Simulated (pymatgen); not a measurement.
# Simulated X-ray powder pattern of B₆As

B₆As is trigonal, space group R3̄m (No. 166). What is shown is a simulation from the crystal structure: Cu Kα₁ radiation (1.5406 Å), from 5° to 60°, kinematic theory, the atoms at rest. Lines under 1 % of the strongest are left out.

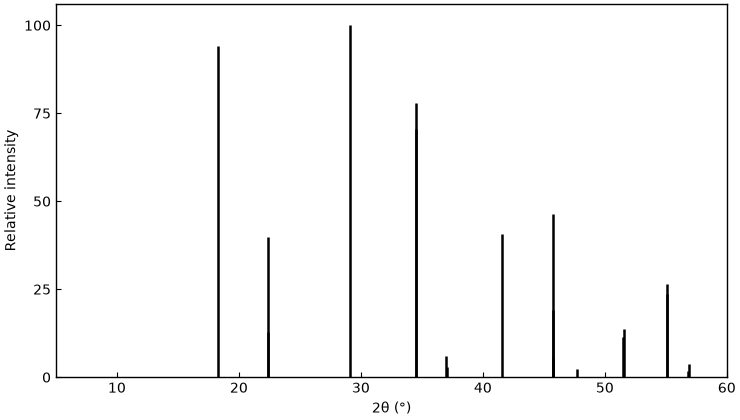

**What d belongs to the highest line, at 2θ = 29.08°?** d = λ / (2 sin θ) = 1.5406 / (2 × sin 14.540°) = 3.068 Å; the planes are (110).

**Where would the line at 55.11° stand with Cr Kα radiation (2.291 Å)?** The spacing stays at 1.665 Å, so sin θ = 2.291 / (2 × 1.665) = 0.6880 and 2θ = 86.9°.

**(110) stands at 29.08° and (003) at 22.41°. What are a and c of this trigonal cell?** (110) gives a = d√(4(h² + hk + k²)/3) = 3.068 × 2.000 = 6.14 Å; (003) gives c = 3d = 3 × 3.965 = 11.89 Å.

Measured cost: 1.1 s on 1 thread of AMD EPYC 9R45 (Zen 5), shared host (pymatgen, X-ray powder pattern, B6As).
